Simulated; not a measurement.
# CHBGe (singlet): from Hartree-Fock to the top rungs at a displaced geometry (v1), cc-pVDZ

Aim: climb from Hartree-Fock through coupled cluster and multireference methods for CHBGe (singlet) at one geometry and basis, and see what each rung misses.

Program: an electronic-structure code, Gaussian basis. Level of theory: cc-pVDZ, core rule «outside noble gas», up to 16 orbitals frozen. These are calculated values, not measurements.

The runs, in order: UHF; CCSD(T) on RHF; CCSD(T) on UHF; BCCD(T) on RHF; CISD; CCSDT(Q) on RHF; CCSDT(Q) on UHF; CASSCF and MRCISD+Q, 8 electrons in 8 orbitals; CASSCF and MRCISD+Q(relaxed), 8 electrons in 8 orbitals; CASSCF and NEVPT2, 8 electrons in 8 orbitals.

15 further runs of the same task are left out: 6 that didn't finish, 9 set aside as unsound or not needed. Runs told in other sessions of the task aren't counted.

## (1) The system

The geometry is a PBE0/def2-TZVP stationary point (not a proven minimum) with its atoms shifted at random (size 0.040 Å). No spin-orbit coupling is included. The filled d shell of Ge may be among the frozen orbitals whatever the setting's name suggests.

4 atoms, charge 0, spin multiplicity 1.

Atoms are counted from 1 here; the program's logs count them from 0.

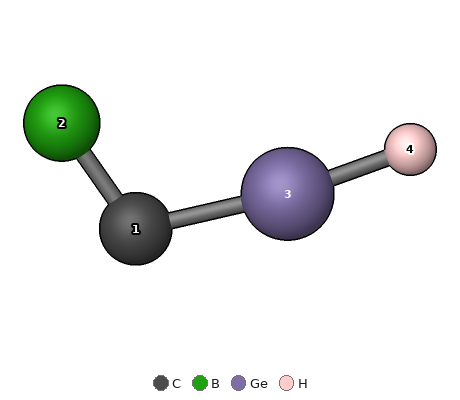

The structure; carbon dark grey, boron green, germanium purple, hydrogen pink; atoms are numbered from 1 in the order of the file.

In the tables R marks a restricted determinant and U an unrestricted one; 'frontier' is the active space of 8 electrons in 8 orbitals; energies count from the table's Hartree-Fock row.

## (2) UHF

File in.yaml:

```yaml
crystal:
  periodic: [false, false, false]
  atoms:
    - {symbol: C, position_ang: [-0.034814, -0.611746, 1.162002]}
    - {symbol: B, position_ang: [-0.035647, 0.464198, 2.150093]}
    - {symbol: Ge, position_ang: [0.012317, 0.022349, -0.487248]}
    - {symbol: H, position_ang: [-0.090460, 0.700090, -1.793203]}
basis:
  gaussian: {orbitals: cc-pVDZ}
magnetization: {spin_polarized: true, initial_magnetization: 0}
hamiltonian: {xc: hf}
output: {orbitals: {seedname: orbitals}}
```

Launch:

```console
dft run in.yaml --threads 1 --pin off --events-out ev --progress --plain --max-ram 2393MiB
```

Log:

```text
Functional definition: HF
  name "HF"
  cite "Fock, Z. Phys. 61, 126 (1930) doi:10.1007/BF01340294"
  parent pbe
  exchange = exact_x
  correlation = 0
637 factors; integrals over basis functions are off by at most 1.1e-3 eV
mean field evaluation 1: about -58179.2799 eV, gradient 2.5e1 eV
mean field evaluation 2: about -58179.3603 eV, gradient 2.5e1 eV
mean field evaluation 4: about -58183.5333 eV, gradient 2.7e0 eV
mean field evaluation 8: about -58183.6918 eV, gradient 3.4e-1 eV
mean field evaluation 16: about -58183.8197 eV, gradient 8.1e-1 eV
mean field evaluation 32: about -58184.2371 eV, gradient 2.4e-1 eV
mean field evaluation 64: about -58183.9515 eV, gradient 1.2e0 eV
mean field evaluation 96: about -58172.4387 eV, gradient 2.4e1 eV
mean field evaluation 128: about -58184.1768 eV, gradient 8.7e-2 eV
mean field evaluation 160: about -58184.1789 eV, gradient 4.6e-1 eV
mean field evaluation 192: about -58184.2046 eV, gradient 3.8e-1 eV
mean field evaluation 224: about -58181.3074 eV, gradient 1.0e1 eV
mean field evaluation 256: about -58183.4146 eV, gradient 1.7e0 eV
mean field evaluation 288: about -58183.2198 eV, gradient 1.9e0 eV
mean field evaluation 320: about -58183.9622 eV, gradient 4.7e-2 eV
mean field evaluation 352: about -58183.9381 eV, gradient 2.7e-1 eV
mean field evaluation 384: about -58183.5974 eV, gradient 5.5e-1 eV
mean field evaluation 416: about -58175.5221 eV, gradient 1.5e1 eV
mean field -58184.24181721 eV, -2138.2314480868 hartree, gradient 1.7e-5 eV, S^2 1.256250; 11 other end points of the search recorded, 0 dependent functions left out
reference -58184.24181721 eV, -2138.2314480868 hartree; 22, 22 occupied and 38, 38 virtual orbitals, 637 factors
Total energy: -58184.24181721 eV, -2138.2314480868 hartree
```

It took 8 s on 1 thread of Arm Neoverse V1, shared host.

From the report: ⟨S²⟩ of the determinant 1.256 (pure singlet: 0.00). The determinant of HF (⟨S²⟩ 1.26) is far from a pure spin state, so its energy mixes those of several spin states; that is harmless only where they are near-degenerate.

The unrestricted solution breaks the spin symmetry, so the restricted determinant is unstable here.

## (3) CCSD(T) on RHF

in.yaml, as its differences from that of step 2:

```diff
@@ -9,4 +9,3 @@
   gaussian: {orbitals: cc-pVDZ}
-magnetization: {spin_polarized: true, initial_magnetization: 0}
-hamiltonian: {xc: hf}
-output: {orbitals: {seedname: orbitals}}
+magnetization: {spin_polarized: false}
+correlation: {method: ccsd_t, electrons: outside_noble_gas}
```

The command is unchanged.

Log, cut to the lines that bear on the results:

```text
Functional definition: HF
  name "HF"
  cite "Fock, Z. Phys. 61, 126 (1930) doi:10.1007/BF01340294"
  parent pbe
[...]
637 factors; integrals over basis functions are off by at most 1.1e-3 eV
[...]
mean field -58183.70337048 eV, -2138.2116605346 hartree, gradient 9.6e-6 eV, S^2 0.000000; 3 other end points of the search recorded, 0 dependent functions left out; unrestricted orbitals would lower it
16 core orbitals not correlated: weight in the atoms' cores, before any rotation towards them, 0.998 or more for the frozen orbitals, at most 0.001 for the correlated occupied ones
reference -58183.70337048 eV, -2138.2116605346 hartree; 6, 6 occupied and 38, 38 virtual orbitals, 637 factors
second order -8.12650266 eV of doubles, -0.00000000 eV of singles
cycle   1  -8.03987826 eV  change    8.7e-2 eV  update   1.6e-1
[...]
cycle  18  -8.77088929 eV  change    1.0e-6 eV  update   7.8e-6
perturbative correction -0.65474304 eV, -0.0240613630 hartree
Total energy: -58193.12900281 eV, -2138.5580461338 hartree
```

Run time: 2.4 s. Hardware: 1 thread of Arm Neoverse V1, shared host.

From the report: correlation -9.4256 eV; T1 0.060; largest double amplitude 0.11.

## (4) CCSD(T) on UHF

in.yaml, as its differences from that of step 3:

```diff
@@ -9,3 +9,3 @@
   gaussian: {orbitals: cc-pVDZ}
-magnetization: {spin_polarized: false}
+magnetization: {spin_polarized: true, initial_magnetization: 0}
 correlation: {method: ccsd_t, electrons: outside_noble_gas}
```

Launched as before.

Log, cut to the lines that bear on the results:

```text
Functional definition: HF
  name "HF"
  cite "Fock, Z. Phys. 61, 126 (1930) doi:10.1007/BF01340294"
  parent pbe
[...]
637 factors; integrals over basis functions are off by at most 1.1e-3 eV
[...]
mean field -58184.24181721 eV, -2138.2314480868 hartree, gradient 3.1e-6 eV, S^2 1.256251; 19 other end points of the search recorded, 0 dependent functions left out
determinant -58184.24181721 eV, -2138.2314480868 hartree, with singles and doubles -58192.29747897 eV, -2138.5274881963 hartree
determinant -58183.96221236 eV, -2138.2211727982 hartree, with singles and doubles -58191.85240182 eV, -2138.5111319127 hartree
determinant -58183.94105873 eV, -2138.2203954166 hartree, with singles and doubles -58192.05477654 eV, -2138.5185690463 hartree
determinant -58183.91519878 eV, -2138.2194450809 hartree, with singles and doubles -58192.34230114 eV, -2138.5291353806 hartree
[...]
determinant -58184.24181721 eV, -2138.2314480868 hartree, with singles and doubles -58192.37889731 eV, -2138.5304802651 hartree
determinant -58183.96221236 eV, -2138.2211727982 hartree, with singles and doubles -58192.18781443 eV, -2138.5234580987 hartree
determinant -58183.94105873 eV, -2138.2203954166 hartree, with singles and doubles -58192.28145270 eV, -2138.5268992417 hartree
determinant -58183.91519878 eV, -2138.2194450809 hartree, with singles and doubles -58192.42931324 eV, -2138.5323330162 hartree
16 core orbitals not correlated: weight in the atoms' cores, before any rotation towards them, 0.999 or more for the frozen orbitals, at most 0.001 for the correlated occupied ones
reference -58183.91519878 eV, -2138.2194450809 hartree; 6, 6 occupied and 38, 38 virtual orbitals, 637 factors
second order -7.11753465 eV of doubles, -0.00000000 eV of singles
cycle   1  -8.51411676 eV  change   -2.3e-6 eV  update   1.1e-5
perturbative correction -0.62387867 eV, -0.0229271184 hartree
Total energy: -58193.05319421 eV, -2138.5552602191 hartree
```

Wall time 39 s (1 thread of Arm Neoverse V1, shared host).

From the report: ⟨S²⟩ of the determinant 0.879 (pure singlet: 0.00); correlation -9.1380 eV; T1 0.109; largest double amplitude 0.07. The determinant of CCSD(T) (⟨S²⟩ 0.88) is far from a pure spin state, so its energy mixes those of several spin states; high orders of coupled cluster remove much of that, low ones don't.

## (5) BCCD(T) on RHF

in.yaml, as its differences from that of step 4:

```diff
@@ -9,3 +9,3 @@
   gaussian: {orbitals: cc-pVDZ}
-magnetization: {spin_polarized: true, initial_magnetization: 0}
-correlation: {method: ccsd_t, electrons: outside_noble_gas}
+magnetization: {spin_polarized: false}
+correlation: {method: bccd_t, electrons: outside_noble_gas}
```

Launched as before.

Log, cut to the lines that bear on the results:

```text
Functional definition: HF
  name "HF"
  cite "Fock, Z. Phys. 61, 126 (1930) doi:10.1007/BF01340294"
  parent pbe
[...]
637 factors; integrals over basis functions are off by at most 1.1e-3 eV
[...]
mean field -58183.70337048 eV, -2138.2116605346 hartree, gradient 9.6e-6 eV, S^2 0.000000; 3 other end points of the search recorded, 0 dependent functions left out; unrestricted orbitals would lower it
16 core orbitals not correlated: weight in the atoms' cores, before any rotation towards them, 0.998 or more for the frozen orbitals, at most 0.001 for the correlated occupied ones
reference -58183.70337048 eV, -2138.2116605346 hartree; 6, 6 occupied and 38, 38 virtual orbitals, 637 factors
second order -8.12650266 eV of doubles, -0.00000000 eV of singles
cycle   1  -8.06140279 eV  change    6.5e-2 eV  update   1.6e-1
[...]
cycle  18  -8.69944214 eV  change    1.0e-5 eV  update   8.8e-6
perturbative correction -0.72247045 eV, -0.0265502992 hartree
Total energy: -58193.12528307 eV, -2138.5579094357 hartree
```

It took 2.6 s on 1 thread of Arm Neoverse V1, shared host.

From the report: correlation -9.4219 eV; largest double amplitude 0.09.

## (6) CISD

in.yaml, as its differences from that of step 5:

```diff
@@ -9,3 +9,2 @@
   gaussian: {orbitals: cc-pVDZ}
-magnetization: {spin_polarized: false}
-correlation: {method: bccd_t, electrons: outside_noble_gas}
+correlation: {active_space: {ras: {orbitals: [6, 0, 38], electrons: 12, max_holes: 2, max_particles: 2}, fixed_orbitals: true}}
```

The command is unchanged.

Log:

```text
Functional definition: HF
  name "HF"
  cite "Fock, Z. Phys. 61, 126 (1930) doi:10.1007/BF01340294"
  parent pbe
  exchange = exact_x
  correlation = 0
637 factors; integrals over basis functions are off by at most 1.1e-3 eV
mean field evaluation 1: about -58179.2799 eV, gradient 3.5e1 eV
mean field evaluation 2: about -58179.3603 eV, gradient 3.5e1 eV
mean field evaluation 4: about -58183.5333 eV, gradient 3.8e0 eV
mean field evaluation 8: about -58183.6920 eV, gradient 4.7e-1 eV
mean field evaluation 16: about -58172.1770 eV, gradient 3.1e1 eV
mean field evaluation 32: about -58176.9166 eV, gradient 3.4e1 eV
mean field -58183.70337048 eV, -2138.2116605346 hartree, gradient 9.6e-6 eV, S^2 0.000000; 3 other end points of the search recorded, 0 dependent functions left out
reference -58183.70337048 eV, -2138.2116605346 hartree; 22, 22 occupied and 38, 38 virtual orbitals, 637 factors
state -58191.32744972 eV, -2138.4918402789 hartree
Total energy: -58191.32744972 eV, -2138.4918402789 hartree
```

It took 2.2 s on 1 thread of Arm Neoverse V1, shared host.

From the report: 73,531 determinants.

## (7) CCSDT(Q) on RHF

in.yaml, as its differences from that of step 6:

```diff
@@ -9,2 +9,3 @@
   gaussian: {orbitals: cc-pVDZ}
-correlation: {active_space: {ras: {orbitals: [6, 0, 38], electrons: 12, max_holes: 2, max_particles: 2}, fixed_orbitals: true}}
+magnetization: {spin_polarized: false}
+correlation: {method: ccsdt_q, electrons: outside_noble_gas}
```

Launched as before.

Log, cut to the lines that bear on the results:

```text
Functional definition: HF
  name "HF"
  cite "Fock, Z. Phys. 61, 126 (1930) doi:10.1007/BF01340294"
  parent pbe
[...]
1162 factors; integrals over basis functions are off by at most 1.8e-7 eV
[...]
mean field -58183.70350321 eV, -2138.2116654124 hartree, gradient 2.6e-6 eV, S^2 0.000000; 3 other end points of the search recorded, 0 dependent functions left out; unrestricted orbitals would lower it
16 core orbitals not correlated: weight in the atoms' cores, before any rotation towards them, 0.998 or more for the frozen orbitals, at most 0.001 for the correlated occupied ones
reference -58183.70350321 eV, -2138.2116654124 hartree; 6, 6 occupied and 38, 38 virtual orbitals, 1162 factors
second order -8.12652759 eV of doubles, -0.00000000 eV of singles
cycle   1  -8.03988200 eV  change    8.7e-2 eV  update   1.8e-1
[...]
cycle  28  -9.44950565 eV  change    3.5e-7 eV  update   7.0e-7
perturbative correction -0.10910041 eV, -0.0040093661 hartree
Total energy: -58193.26210927 eV, -2138.5629377061 hartree
```

Wall time 39 s (1 thread of Arm Neoverse V1, shared host); peak memory 0.35 GiB.

From the report: correlation -9.5586 eV; T1 0.073; largest double amplitude 0.12.

(Continued in part 2 of 2.)
